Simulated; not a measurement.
# interstitial H in CsCl: molecular dynamics, part 2 of 3

The plan is to see whether the interstitial stays in its void or moves on. The start is relaxed first. Runs: 200 steps of 0.75 fs under a Nosé-Hoover thermostat at 1500 K; 200 steps of 0.5 fs under a Nosé-Hoover thermostat at 2100 K. The host cell (Pm-3m) has 16 atoms; the extra atom is the last.

DFT PBE+D3(BJ), plane waves, PAW, scalar-relativistic, collinear spin. Earlier steps stand in the parts before.

## Step 6: The trajectory

One step in 11; energies are changes from step 0; msd is the mean square displacement from the start, the centre of mass held:

```
time (fs)  T (K)  potential energy change (meV/atom)  conserved energy change (meV/atom)  msd H (Å²)  msd Cl (Å²)  msd Cs (Å²)
      0.0   1500                                 0.0                                0.00       0.000        0.000        0.000
      8.2   1454                                 5.6                                0.00       0.202        0.007        0.002
     16.5   1367                                16.3                                0.01       0.527        0.028        0.007
     24.8   1298                                24.9                                0.00       0.621        0.061        0.015
     33.0   1221                                34.8                                0.01       0.487        0.104        0.027
     41.2   1136                                46.0                                0.00       0.272        0.155        0.041
     49.5    986                                65.7                                0.01       0.303        0.209        0.058
     57.8    847                                84.2                                0.01       0.508        0.261        0.077
     66.0    739                                99.5                                0.01       0.808        0.307        0.098
     74.2    639                               114.1                                0.01       1.101        0.344        0.121
     82.5    605                               121.2                                0.01       1.019        0.372        0.145
     90.8    659                               118.5                                0.00       0.537        0.389        0.171
     99.0    689                               119.6                                0.01       0.204        0.398        0.197
    107.2    724                               120.9                                0.01       0.158        0.398        0.223
    115.5    785                               119.6                                0.01       0.236        0.393        0.249
    123.8    848                               118.6                                0.01       0.334        0.385        0.276
    132.0    940                               114.0                                0.01       0.319        0.377        0.301
    140.2   1059                               105.9                                0.01       0.300        0.371        0.326
    148.5   1133                               102.7                                0.01       0.648        0.370        0.350
    150.0   1142                               102.6                                0.01       0.766        0.371        0.355
```

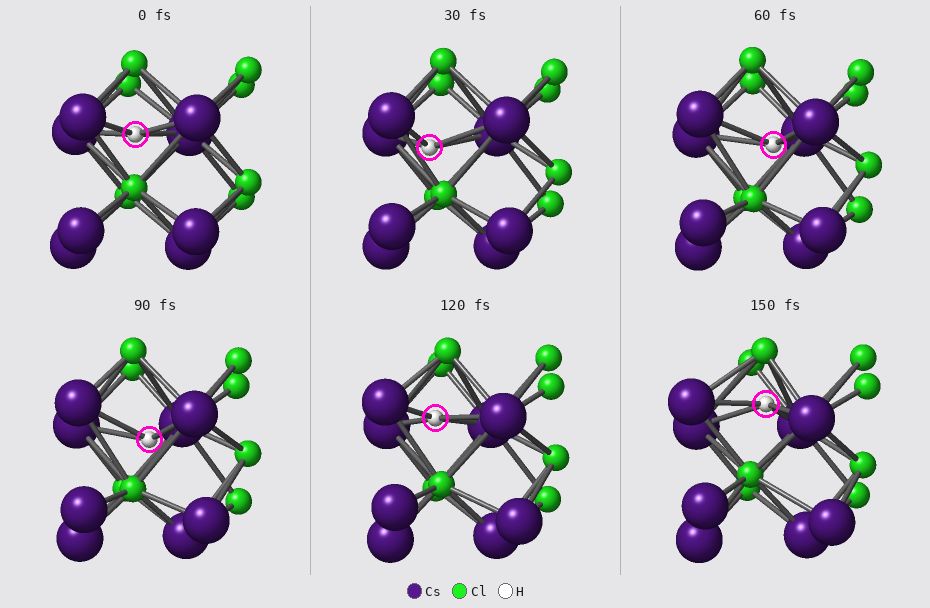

Six frames of the run, seen from a free direction. Each atom of the cell is drawn once, at one copy chosen for all pictures, so bonds across the cell's faces may be missing. Atoms are followed across the cell's faces. Sticks are the contacts of the first frame, kept unless stretched by 40 %.

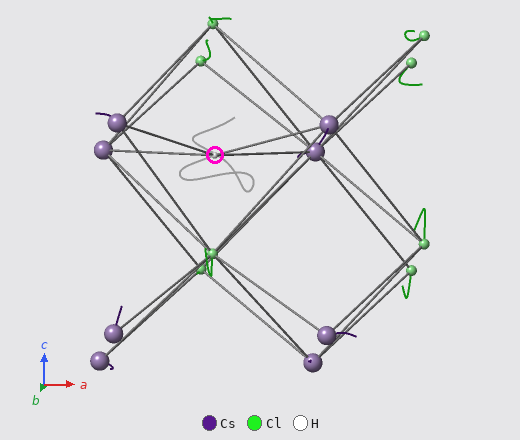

The track of every atom over the whole run, drawn from its starting place (pale balls).

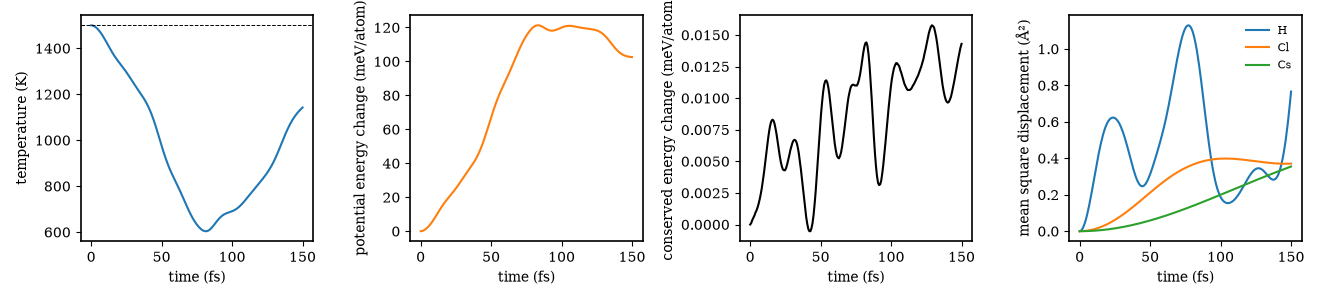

Traces against time; each panel has its own scale. The dashed line is the set temperature.

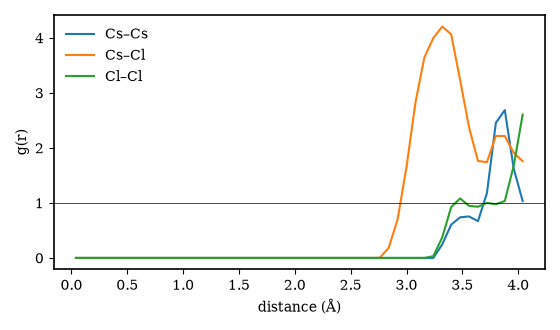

Pair distribution functions over the second half of the run, in bins of 0.08 Å, lightly smoothed, out to 4.1 Å.

First peaks of g(r) (not always the tallest), and, where a minimum follows, the mean number of second-named atoms round a first-named one up to the next minimum:

```
 pair  peak (Å)  height  minimum (Å)  neighbours
Cs–Cl      3.32     4.2            -           -
```

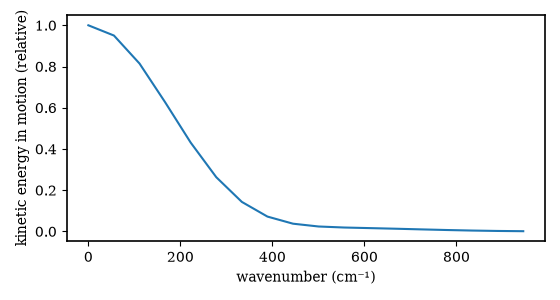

Power spectrum of the mass-weighted velocities; a run of 150 fs resolves no finer than about 440 cm⁻¹.

## Step 7: Frames from the trajectory

Extended XYZ, with forces in eV/Å:

```xyz
17
Lattice="8.287 0.000 0.000 0.000 8.287 0.000 0.000 0.000 8.287" Properties=species:S:1:pos:R:3:forces:R:3 pbc="T T T" time_fs=24.8 T=1298 dE=0.4239
Cs    0.097    0.045   -0.014   -0.179   -0.041   -0.126
Cl    2.119    2.075    2.075   -0.015   -0.024    0.001
Cs    0.103    0.061    4.138   -0.199    0.420    0.211
Cl    2.218    1.891    6.220   -0.133    0.081    0.114
Cs    0.047    4.053    0.125   -0.073   -0.012   -0.204
Cl    2.077    6.158    1.672    0.103    0.030    0.062
Cs    0.060    4.274    4.235   -0.178   -0.400    0.121
Cl    2.047    5.887    6.457    0.047    0.210   -0.206
Cs    4.159   -0.107    0.004    0.183    0.160   -0.077
Cl    6.248    2.140    1.897   -0.009   -0.145    0.164
Cs    4.175    0.093    4.176    0.021   -0.159    0.011
Cl    6.157    2.184    6.086    0.176   -0.118    0.090
Cs    4.314    4.157    0.039   -0.013   -0.094   -0.162
Cl    6.280    6.452    2.446   -0.031   -0.229   -0.402
Cs    4.226    4.018    4.100   -0.081    0.236    0.066
Cl    6.136    6.237    6.160    0.071    0.058    0.208
H     1.475    6.278    3.402    0.311    0.027    0.127
17
Lattice="8.287 0.000 0.000 0.000 8.287 0.000 0.000 0.000 8.287" Properties=species:S:1:pos:R:3:forces:R:3 pbc="T T T" time_fs=50.2 T=971 dE=1.1500
Cs    0.173    0.063   -0.040   -0.342   -0.110   -0.129
Cl    2.098    2.075    2.045   -0.027   -0.069    0.032
Cs    0.115    0.127    4.107    0.131    0.341    0.265
Cl    2.277    1.720    6.243   -0.312    0.234    0.259
Cs    0.077    3.989    0.238   -0.071    0.040   -0.381
Cl    2.069    6.105    1.485   -0.015    0.143    0.851
Cs    0.026    4.410    4.299   -0.122   -0.228   -0.104
Cl    2.000    5.584    6.461    0.145    0.364   -0.281
Cs    4.122   -0.231   -0.003    0.372    0.339   -0.081
Cl    6.221    2.183    1.706   -0.009   -0.475    0.453
Cs    4.098    0.174    4.176    0.347   -0.030   -0.037
Cl    6.069    2.281    5.968    0.478   -0.212    0.174
Cs    4.428    4.190    0.065   -0.177   -0.031   -0.350
Cl    6.301    6.657    2.730   -0.147   -0.573   -0.887
Cs    4.196    3.910    4.023   -0.160    0.501    0.040
Cl    6.023    6.271    6.133    0.155    0.062    0.361
H     2.495    6.527    3.517   -0.247   -0.296   -0.186
17
Lattice="8.287 0.000 0.000 0.000 8.287 0.000 0.000 0.000 8.287" Properties=species:S:1:pos:R:3:forces:R:3 pbc="T T T" time_fs=75.0 T=633 dE=1.9573
Cs    0.232    0.076   -0.071   -0.558   -0.224   -0.051
Cl    2.073    2.063    2.020    0.037   -0.136    0.072
Cs    0.130    0.209    4.089    0.171    0.421    0.283
Cl    2.285    1.591    6.308   -0.306    0.380    0.272
Cs    0.103    3.927    0.334   -0.104    0.134   -0.536
Cl    2.059    6.072    1.423   -0.199    0.138    0.576
Cs   -0.015    4.534    4.358   -0.390   -0.383   -0.371
Cl    1.980    5.346    6.424    0.433    0.524    0.007
Cs    4.101   -0.339   -0.013    0.499    0.548   -0.024
Cl    6.192    2.145    1.593   -0.026   -0.710    0.598
Cs    4.033    0.248    4.173    0.268   -0.541   -0.270
Cl    6.060    2.342    5.881    0.593   -0.283    0.283
Cs    4.533    4.221    0.076   -0.343    0.016   -0.467
Cl    6.298    6.764    2.863   -0.221   -0.695   -1.061
Cs    4.160    3.825    3.950    0.022    0.379    0.153
Cl    5.937    6.314    6.166    0.258    0.037    0.320
H     2.849    5.855    3.132   -0.133    0.393    0.215
17
Lattice="8.287 0.000 0.000 0.000 8.287 0.000 0.000 0.000 8.287" Properties=species:S:1:pos:R:3:forces:R:3 pbc="T T T" time_fs=99.8 T=690 dE=2.0383
Cs    0.269    0.079   -0.106   -0.832   -0.494    0.197
Cl    2.054    2.028    2.007    0.148   -0.147    0.121
Cs    0.152    0.314    4.082   -0.183    0.200    0.133
Cl    2.247    1.521    6.418    0.040    0.527   -0.086
Cs    0.125    3.868    0.410   -0.193    0.228   -0.598
Cl    2.023    6.058    1.468    0.030    0.105    0.923
Cs   -0.076    4.647    4.404   -0.509   -0.360   -0.463
Cl    2.033    5.182    6.386    0.571    0.436    0.228
Cs    4.102   -0.427   -0.024    0.324    0.711    0.219
Cl    6.156    1.991    1.572   -0.045   -0.440    0.456
Cs    3.979    0.304    4.159    0.582   -0.543   -0.149
Cl    6.148    2.360    5.834    0.387   -0.192    0.191
Cs    4.628    4.254    0.066   -0.378   -0.169   -0.317
Cl    6.258    6.761    2.829   -0.188   -0.550   -0.752
Cs    4.120    3.757    3.878   -0.073    0.933    0.150
Cl    5.893    6.366    6.250    0.474   -0.039   -0.083
H     2.462    6.447    3.641   -0.155   -0.205   -0.167
17
Lattice="8.287 0.000 0.000 0.000 8.287 0.000 0.000 0.000 8.287" Properties=species:S:1:pos:R:3:forces:R:3 pbc="T T T" time_fs=125.2 T=861 dE=2.0090
Cs    0.271    0.057   -0.136   -0.969   -0.766    0.406
Cl    2.058    1.962    2.011    0.191   -0.074    0.017
Cs    0.167    0.444    4.080   -0.592    0.005    0.007
Cl    2.211    1.536    6.527    0.411    0.553   -0.449
Cs    0.141    3.812    0.467   -0.190    0.291   -0.560
Cl    1.979    6.061    1.660    0.069    0.065    0.617
Cs   -0.168    4.758    4.435   -0.448   -0.462   -0.197
Cl    2.188    5.078    6.377    0.227    0.397    0.011
Cs    4.117   -0.493   -0.026   -0.119    0.787    0.455
Cl    6.109    1.741    1.629    0.004    0.142    0.191
Cs    3.943    0.337    4.135    0.576   -0.970    0.008
Cl    6.317    2.346    5.817    0.037   -0.058    0.137
Cs    4.718    4.282    0.040   -0.297   -0.506   -0.042
Cl    6.179    6.658    2.652   -0.115   -0.424   -0.332
Cs    4.073    3.724    3.804    0.112    1.025    0.244
Cl    5.930    6.417    6.330    0.687   -0.072   -0.489
H     1.724    6.457    4.159    0.416    0.066   -0.025
17
Lattice="8.287 0.000 0.000 0.000 8.287 0.000 0.000 0.000 8.287" Properties=species:S:1:pos:R:3:forces:R:3 pbc="T T T" time_fs=150.0 T=1142 dE=1.7434
Cs    0.229    0.000   -0.150   -0.591   -0.627    0.279
Cl    2.095    1.880    2.016    0.122    0.053   -0.249
Cs    0.158    0.580    4.080   -0.363   -0.521   -0.006
Cl    2.236    1.644    6.572    0.269    0.200   -0.317
Cs    0.150    3.765    0.502   -0.008    0.337   -0.421
Cl    1.943    6.076    1.971    0.019    0.002    0.032
Cs   -0.282    4.858    4.457    0.302   -0.149   -0.166
Cl    2.395    5.039    6.373   -0.222    0.452   -0.045
Cs    4.129   -0.527   -0.008   -0.431    0.655    0.271
Cl    6.062    1.497    1.726    0.170    0.600   -0.006
Cs    3.933    0.329    4.110    0.659   -0.832    0.169
Cl    6.505    2.321    5.827   -0.282    0.129    0.273
Cs    4.800    4.289    0.009   -0.189   -0.706    0.062
Cl    6.076    6.469    2.403    0.011   -0.460   -0.032
Cs    4.027    3.736    3.737    0.191    0.886    0.280
Cl    6.084    6.463    6.339    0.446    0.113   -0.293
H     2.541    6.335    4.592   -0.102   -0.132    0.169
```

On run 1: Against a set 1500 K the second half averages 807 K, going from 633 to 1142 K over that half; 116 meV/atom has gone into potential energy, and a thermostat that acts over some 100 fs has not made it up in 150 fs. The conserved energy strays from its start by at most 0.02 meV/atom, under 0.1 % of the mean kinetic energy, so a step of 0.75 fs is short enough over this time. The farthest move is 1.21 Å against a mean nearest distance of 3.5 Å: a large displacement, and the run is too short to tell whether atoms leave their places. The interstitial H17 strays up to 1.06 Å from where this run began and ends 0.89 Å from it (the host's drift taken out).

## Step 8: Run 2

200 steps of 0.5 fs under a Nosé-Hoover thermostat at 2100 K, starting from the last frame of an earlier run, with new velocities.

Contents of input.yaml:

```yaml
crystal:
  lattice:
    - [8.287397, 0.0, 0.0]
    - [0.0, 8.287397, 0.0]
    - [0.0, 0.0, 8.287397]
  atoms:
    - { symbol: Cs, position: [0.02758566, 4.532e-05, -0.01810951] }
    - { symbol: Cl, position: [0.25278543, 0.22688016, 0.24329191] }
    - { symbol: Cs, position: [0.01904857, 0.06993983, 0.49233947] }
    - { symbol: Cl, position: [0.26978589, 0.19838572, 0.79301096] }
    - { symbol: Cs, position: [0.01815981, 0.45435433, 0.06059077] }
    - { symbol: Cl, position: [0.23447287, 0.73317732, 0.23780529] }
    - { symbol: Cs, position: [-0.03408581, 0.5861386, 0.53774416] }
    - { symbol: Cl, position: [0.28895181, 0.60808532, 0.76902533] }
    - { symbol: Cs, position: [0.49818729, -0.06358233, -0.00100019] }
    - { symbol: Cl, position: [0.73142842, 0.18063268, 0.20833423] }
    - { symbol: Cs, position: [0.47461799, 0.03966495, 0.49588755] }
    - { symbol: Cl, position: [0.78488395, 0.28002449, 0.70308098] }
    - { symbol: Cs, position: [0.57915437, 0.51752145, 0.00114953] }
    - { symbol: Cl, position: [0.73311812, 0.78058233, 0.28996572] }
    - { symbol: Cs, position: [0.48592975, 0.45083263, 0.4509502] }
    - { symbol: Cl, position: [0.73416253, 0.77984071, 0.76487503] }
    - { symbol: H, position: [0.30664426, 0.76439401, 0.55406297], spin: 1.0 }
magnetization:
  spin_polarized: true
basis:
  ecutwfc: 150.0
kpoints:
  mp_grid: { grid: [1, 1, 1] }
hamiltonian:
  xc: pbe
  dispersion: d3bj
scf:
  occupations: { method: fermi_dirac, width: 0.05 }
  lower_state_search: "off"
md:
  timestep: 0.5
  n_steps: 200
  ensemble: nvt_nose_hoover
  temperature: 2100.0
  initial_velocities: maxwell_boltzmann
  seed: 261218
  nose_hoover: { tau: 50.0, chain_length: 3 }
```

Launch:

```sh
$ dft run input.yaml --threads 2 --pin off --max-ram 5120MiB --backend cpu --events-out ev --progress --plain --runs-dir out
```

The program printed, cut to the lines that bear on the results:

```text
Warning: md: disabling space-group detection — thermal motion breaks the input geometry's symmetry, so no spatial operation reduces the k-mesh or symmetrises the density; time reversal is kept, so that k and −k are solved as one point where they differ and the mesh holds both, and exact [...]
Warning: basis.ecutwfc = 150 eV is below the records' recommended 420 eV, and the density's cutoff is lower with it unless basis.ecutrho_ratio is high enough to keep the records' density cutoff: compare with a run at a higher cutoff
Warning: RAYON_NUM_THREADS=2 ignored (pool sized by the plan → 2); use --threads N
[...]
Pseudopotentials: kind: paw
[...]
md step     8: t =     4.00 fs  T =  2066.0 K  F+E_penalty+E_count = -54027.11545272 eV  E_kin = 4.272894 eV  conserved = -54022.84270216 eV  (6 SCF iters, 3 dispersion substeps)
[...]
md step    12: t =     6.00 fs  T =  2047.3 K  F+E_penalty+E_count = -54027.07634894 eV  E_kin = 4.234131 eV  conserved = -54022.84270860 eV  (6 SCF iters, 3 dispersion substeps)
[...]
md step    15: t =     7.50 fs  T =  2031.8 K  F+E_penalty+E_count = -54027.04383790 eV  E_kin = 4.202090 eV  conserved = -54022.84271398 eV  (6 SCF iters, 3 dispersion substeps)
md step    16: t =     8.00 fs  T =  2026.3 K  F+E_penalty+E_count = -54027.03220118 eV  E_kin = 4.190662 eV  conserved = -54022.84271538 eV  (6 SCF iters, 3 dispersion substeps)
```

## Step 9: More of the same log: dynamics from the last frame of the run before

The log, continued, cut to the lines that bear on the results:

```text
md step    17: t =     8.50 fs  T =  2020.5 K  F+E_penalty+E_count = -54027.02011277 eV  E_kin = 4.178811 eV  conserved = -54022.84271638 eV  (6 SCF iters, 3 dispersion substeps)
[...]
md step    32: t =    16.00 fs  T =  1913.4 K  F+E_penalty+E_count = -54026.78980580 eV  E_kin = 3.957260 eV  conserved = -54022.84265854 eV  (6 SCF iters, 3 dispersion substeps)
[...]
  atom   4  Cl     0.41568746    -0.09956722     0.20310808
  atom   5  Cs    -0.26808037    -0.02962364     0.04121274
  atom   6  Cl    -0.51386518     0.72266538    -0.34009193
  atom   7  Cs    -0.19240497    -2.84853163     0.13672733
  atom   8  Cl    -0.12169707    -0.58181246     0.42553129
[...]
--- MD trajectory: 200 steps, t = 0.0 → 100.0 fs ---
  final state: T = 2366.0 K   F+E_penalty+E_count = -54025.15457548 eV   E_kin = 4.893354 eV
  conserved energy: peak-to-peak 2.657e-4 eV (1.563e-5 eV/atom) over 100.0 fs
```

Wall time 3.3 min (2 threads of Arm Neoverse V2, shared host); peak memory 0.33 GiB.

## Step 10: What the atoms did

One step in 15; energies are changes from step 0; msd is the mean square displacement from the start, the centre of mass held:

```
time (fs)  T (K)  potential energy change (meV/atom)  conserved energy change (meV/atom)  msd H (Å²)  msd Cl (Å²)  msd Cs (Å²)
      0.0   2100                                 0.0                                0.00       0.000        0.000        0.000
      7.5   2032                                 8.4                                0.00       0.165        0.008        0.002
     15.0   1929                                21.3                                0.00       0.546        0.030        0.009
     22.5   1843                                33.0                                0.00       0.820        0.064        0.019
     30.0   1799                                40.9                                0.00       0.959        0.107        0.034
     37.5   1725                                54.2                                0.01       1.406        0.156        0.054
     45.0   1691                                64.7                                0.00       2.383        0.209        0.078
     52.5   1689                                74.3                                0.00       3.972        0.263        0.105
     60.0   1648                                92.0                                0.00       5.749        0.318        0.137
     67.5   1662                               106.8                                0.01       6.242        0.373        0.172
     75.0   1907                                98.7                                0.00       4.617        0.426        0.209
     82.5   2076                               103.8                                0.01       2.735        0.480        0.250
     90.0   2198                               113.6                                0.01       1.794        0.536        0.293
     97.5   2327                               118.5                                0.01       1.373        0.596        0.337
    100.0   2366                               119.5                                0.01       1.264        0.616        0.352
```

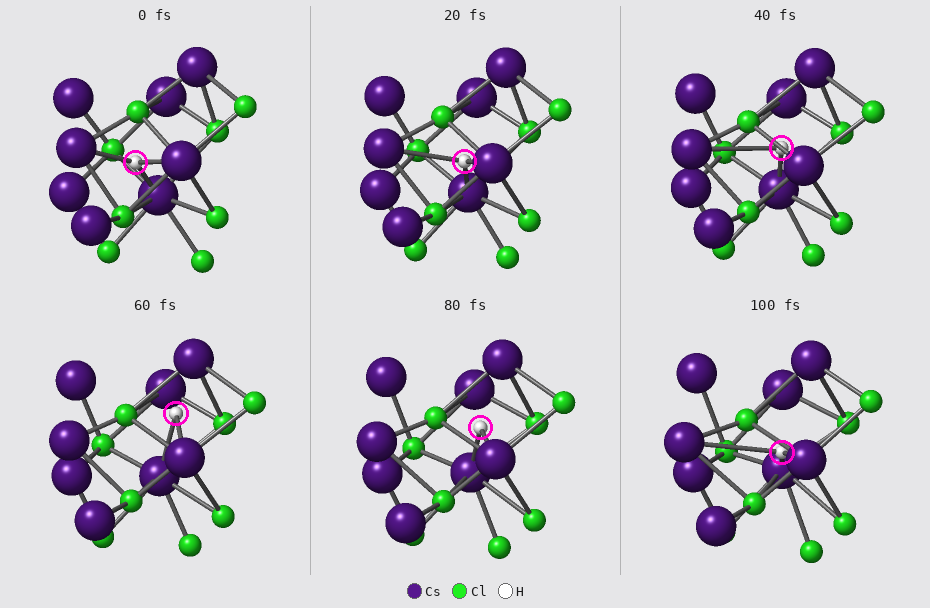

Six frames of the run, seen from a free direction. Each atom of the cell is drawn once, at one copy chosen for all pictures, so bonds across the cell's faces may be missing. Atoms are followed across the cell's faces. Sticks are the contacts of the first frame, kept unless stretched by 40 %.

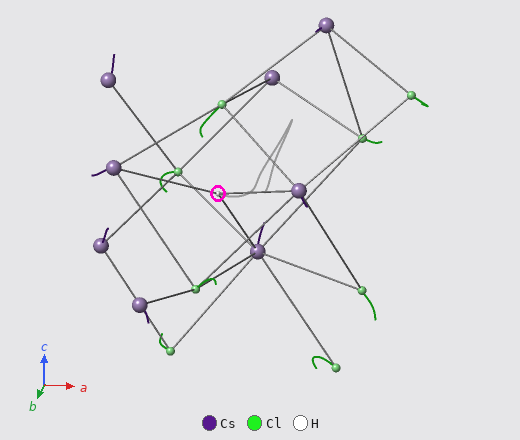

The track of every atom over the whole run, drawn from its starting place (pale balls).

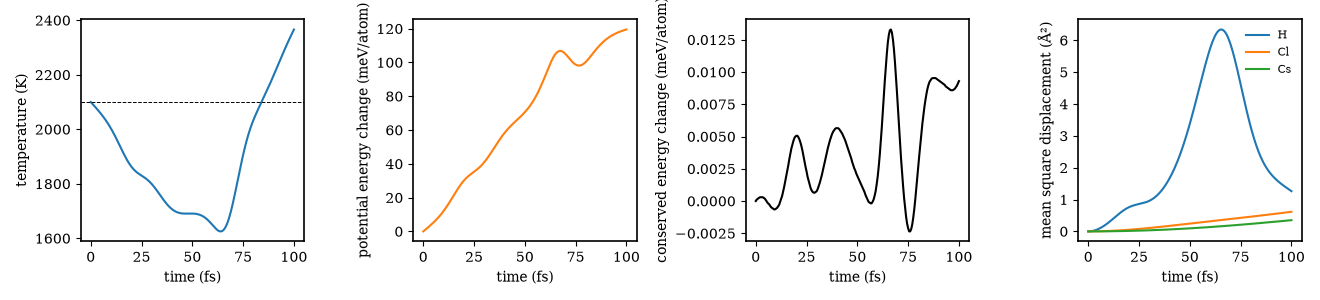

Time series of the run, each on its own scale. The dashed line is the set temperature.

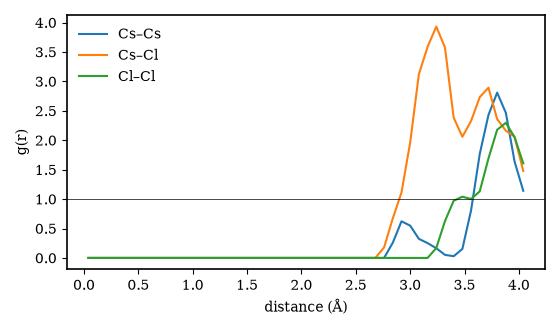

Pair distribution functions over the second half of the run, in bins of 0.08 Å, lightly smoothed, out to 4.1 Å.

First peaks of g(r) (not always the tallest), and, where a minimum follows, the mean number of second-named atoms round a first-named one up to the next minimum:

```
 pair  peak (Å)  height  minimum (Å)  neighbours
Cs–Cl      3.24     3.9            -           -
```

(Continued in part 3 of 3.)
